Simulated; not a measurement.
System: TlF.

Input

```
crystal:
  lattice:
    - [-1.9119508932, 1.9119508932, 2.7050403098]
    - [1.9119508932, -1.9119508932, 2.7050403098]
    - [1.9119508932, 1.9119508932, -2.7050403098]
  atoms:
    - { symbol: Tl, position: [0.0, 0.0, 0.0] }
    - { symbol: F, position: [0.5, 0.5, 0.0] }
basis:
  ecutwfc: 420
kpoints:
  mp_grid: { grid: [10, 10, 10] }
hamiltonian:
  xc: lda
scf:
  occupations: { method: fixed }
output:
  forces: true
  stress: true
  eigenvalues: true
  write_density: true
  write_potential: true
  elf: true
  volumetric_format: npy
relax:
  adjacent_minimum: "off"
  f_tol: 0.001
  max_steps: 60
  cell: { stress_tol: 0.01 }
```

Launched as:

```sh
dft run input.yaml --threads 1 --pin off --max-ram 2560MiB --backend cpu --events-out ev --progress --plain --runs-dir out
```

Below, planes, directions and counts refer to the conventional cell (a = 5.41 Å, b = 5.41 Å, c = 5.41 Å, α = 90.00°, β = 90.00°, γ = 90.00°).

The fields are those of the run's last geometry, not of the input's.

Space group Fm-3m.

Theory: DFT LDA, scalar-relativistic, plane waves, PAW.

What can the converged valence pseudo-density and electron localisation function tell about the bonding?

Answer. Tl–F (2.70 Å): ρ is about 0.2 e/Å³ halfway, with its minimum of 0.18 e/Å³ about 1.5 Å from Tl; the ELF is about 0.10 at the midpoint; no shared electron pair shows on this line.

Does the calculation give a band gap?

Answer. It is gapped, with a Kohn–Sham gap of 1.6 eV on the k-point mesh (the band edges may lie off the mesh, which would make the gap smaller).

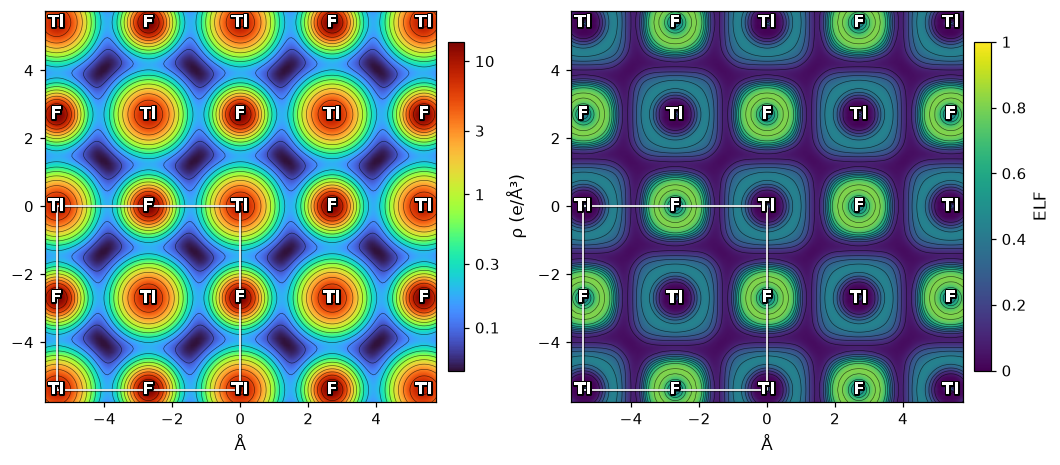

Computed valence pseudo-density and electron localisation function on the (001) plane of the conventional cell, in this order. 

The density is the valence pseudo-density of a PAW calculation; it isn't the true density close to the nuclei.

The LDA cell relaxation behind this (2 atoms in its input) needed 14 s (wall time) on one thread (processor not recorded). The program was a development build.
